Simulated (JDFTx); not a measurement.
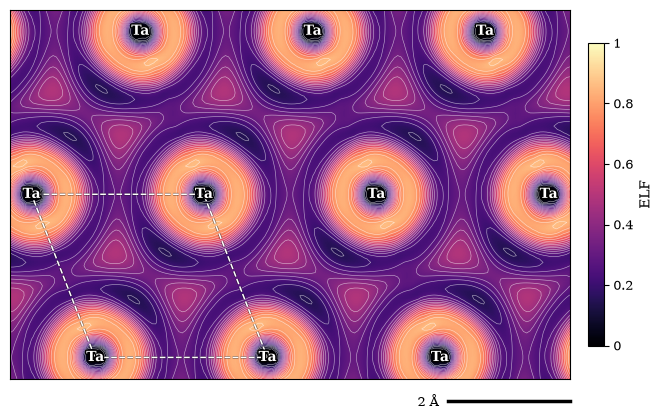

Ta. ELF on the (001) plane of the conventional cell.

Space group P-1; computed pressure about −9 GPa in this cell.

Level of theory: JDFTx 1.7.0 (patched build), Kohn-Sham DFT of a periodic cell, PBEsol with D3(BJ), PseudoDojo-SR-PBEsol-0.4.1-standard.

In a pseudopotential calculation such maps are meaningful between the atoms, not at the nuclei.

> What does the map show?

The plane passes through Ta nuclei. Ta–Ta (2.82 Å): the ELF is about 0.30 at the midpoint. Ta–Ta (2.87 Å): the ELF is about 0.30 at the midpoint (no shared electron pair shows on this line). The features right at Ta lie inside the core regions, where the map follows smoothed inner orbitals and isn't to be read closely.

Timing: the PBEsol+D3(BJ) single point behind this needed 75 s of wall time on one thread of Arm Neoverse V1. Launch command: `jdftx -c 1 -i Ta.in -o Ta.out`. The host was shared, so the time is rough.
